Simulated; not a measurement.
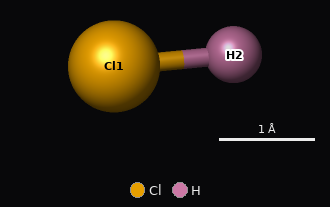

Figure 1. The structure as given in the input (ball-and-stick view, seen at a tilt; atoms are numbered from 1 in the order of the input). Bond lengths as drawn: Cl–H 1.28 Å.

**Run report: HCl, geometry relaxation**

System: HCl.
Method: RKS PBE0-D4/def2-TZVP.

Figures and captions count atoms from 1; the log counts them from 0 in places.

Input
```yaml
crystal:
  periodic: [false, false, false]
  atoms:
    - {symbol: Cl, position_ang: [2.098707, 0.485464, -1.352217]}
    - {symbol: H, position_ang: [1.976501, 1.688837, -0.922143]}
basis:
  gaussian: {orbitals: def2-TZVP}
hamiltonian: {xc: pbe0, dispersion: d4}
relax: {f_tol: 0.005, max_steps: 200}
```

Machine: 8 threads of AMD EPYC, 23 GiB of memory available, shared host.

Command:
```bash
dft run in.yaml --threads 8 --pin off --events-out ev --progress --plain --max-ram 19148MiB
```

What the program printed
```
Functional definition: PBE0
  name "PBE0"
  cite "Adamo & Barone, J. Chem. Phys. 110, 6158 (1999) doi:10.1063/1.478522"
  cite "Perdew, Burke & Ernzerhof, Phys. Rev. Lett. 77, 3865 (1996) doi:10.1103/PhysRevLett.77.3865"
  parent pbe
  parameter a = 0.25
  parameter kappa = 0.804
  parameter beta = 0.06672455060314922
  exchange = (1 - a)*pbe_x(kappa = kappa, mu = beta*pi^2/3) + a*exact_x
  correlation = pbe_c(beta = beta)
312 factors; their error is unknown
mean field evaluation 1: about -12535.0594 eV, gradient 9.4e0 eV
mean field evaluation 2: about -12535.1404 eV, gradient 8.7e0 eV
mean field evaluation 4: about -12535.2775 eV, gradient 2.2e-1 eV
mean field evaluation 8: about -12535.3161 eV, gradient 5.7e-4 eV
mean field -12535.31607295 eV, -460.6643689383 hartree, gradient 4.2e-5 eV, S^2 0.000000; 0 other end points of the search recorded, 0 dependent functions left out
the calculation of the forces begins
reference -12535.31608831 eV, -460.6643695032 hartree; 9, 9 occupied and 34, 34 virtual orbitals, 312 factors
relax step   1: F+E_penalty+E_count = -12535.32065471 eV  Δ(F+E_penalty+E_count) = +0.000e0 eV  max|allowed force component| = 1.460e-1 eV/Å  Δτ_max = 0.0000 Å  (21 SCF iters, accepted)
these checks for a lower state are left out or cut short: starts, cluster_reference, orbital_swaps, neighbouring_geometries, increment
312 factors; their error is unknown
mean field evaluation 16: about -12535.3164 eV, gradient 9.6e-6 eV
mean field -12535.31639406 eV, -460.6643807392 hartree, gradient 9.9e-6 eV, S^2 0.000000; 0 other end points of the search recorded, 0 dependent functions left out
the calculation of the forces begins
reference -12535.31640942 eV, -460.6643813034 hartree; 9, 9 occupied and 34, 34 virtual orbitals, 312 factors
relax step   2: F+E_penalty+E_count = -12535.32097353 eV  Δ(F+E_penalty+E_count) = -3.188e-4 eV  max|allowed force component| = 5.955e-2 eV/Å  Δτ_max = 0.0015 Å  (25 SCF iters, accepted)
these checks for a lower state are left out or cut short: starts, cluster_reference, orbital_swaps, neighbouring_geometries, increment
312 factors; their error is unknown
mean field -12535.31645841 eV, -460.6643831041 hartree, gradient 6.6e-6 eV, S^2 0.000000; 0 other end points of the search recorded, 0 dependent functions left out
the calculation of the forces begins
reference -12535.31647376 eV, -460.6643836680 hartree; 9, 9 occupied and 34, 34 virtual orbitals, 312 factors
relax step   3: F+E_penalty+E_count = -12535.32103631 eV  Δ(F+E_penalty+E_count) = -6.278e-5 eV  max|allowed force component| = 4.777e-4 eV/Å  Δτ_max = 0.0010 Å  (19 SCF iters, accepted)
312 factors; their error is unknown
mean field evaluation 32: about -12535.2775 eV, gradient 6.1e-1 eV
```

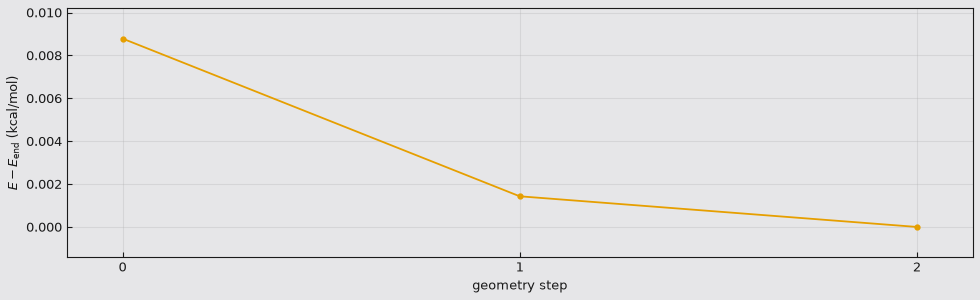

Figure 2. Progress of the relaxation, step by step (the first geometry is step 0 here and step 1 in the log). The energy falls by 0.01 kcal/mol in 2 geometry steps. The largest force component goes from 0.15 to 0.00048 eV/Å. The atoms keep their places after the best rigid fit (all moves are under 0.005 Å). Among the contacts that change: Cl1–H2 1.284 → 1.279 Å. (Atoms are counted from 1 in the order of the input.)

```
mean field -12535.31645841 eV, -460.6643831041 hartree, gradient 6.7e-6 eV, S^2 0.000000; 1 other end points of the search recorded, 0 dependent functions left out
the calculation of the forces begins
reference -12535.31647376 eV, -460.6643836680 hartree; 9, 9 occupied and 34, 34 virtual orbitals, 312 factors
Total energy: -12535.32105166 eV, -460.6645519025 hartree
Atom 0 at     2.098474     0.487757    -1.351397 Å, force     0.000049    -0.000478    -0.000171 eV/Å
Atom 1 at     1.976734     1.686544    -0.922963 Å, force    -0.000049     0.000478     0.000171 eV/Å
Dipole moment:    -0.024999     0.246170     0.087979 e Å
```

Trajectory as extended XYZ (Å, eV, eV/Å), 3 frames, from step=1 to step=3
```
2
Properties=species:S:1:pos:R:3:forces:R:3 step=1 energy=-12535.32065
Cl    2.0987    0.4855   -1.3522   -0.0148   0.1460   0.0522
H     1.9765    1.6888   -0.9221    0.0148  -0.1460  -0.0522
2
Properties=species:S:1:pos:R:3:forces:R:3 step=2 energy=-12535.32097
Cl    2.0986    0.4868   -1.3517   -0.0060   0.0595   0.0213
H     1.9766    1.6875   -0.9226    0.0060  -0.0595  -0.0213
2
Properties=species:S:1:pos:R:3:forces:R:3 step=3 energy=-12535.32104
Cl    2.0985    0.4878   -1.3514    0.0000  -0.0005  -0.0002
H     1.9767    1.6865   -0.9230    0.0000   0.0005   0.0002
```

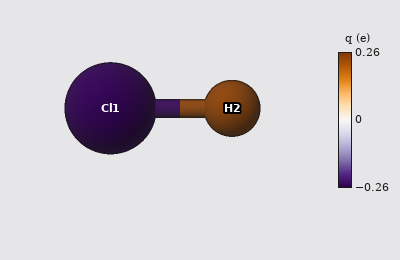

Figure 3. Mulliken charges, as the colour of each atom (ball-and-stick view, seen at a tilt; atoms are numbered from 1 in the order of the input). By element: Cl −0.25 and H +0.25 e.

Results in brief

- outcome: converged
- total energy: −12535.3211 eV
- mean-field energy: −12535.3165 eV
- dispersion energy: −0.0046 eV
- SCF solution under orbital rotations: stable
- largest force (length of the vector) at the end: 0.001 eV/Å
- dipole moment: 1.26 D
- peak memory: 0.73 GiB

The PBE0-D4/def2-TZVP relaxation behind this (2 atoms in its input) needed 0.4 s of wall time on 8 threads of AMD EPYC 7B13. The machine was shared, and the program was a development build.
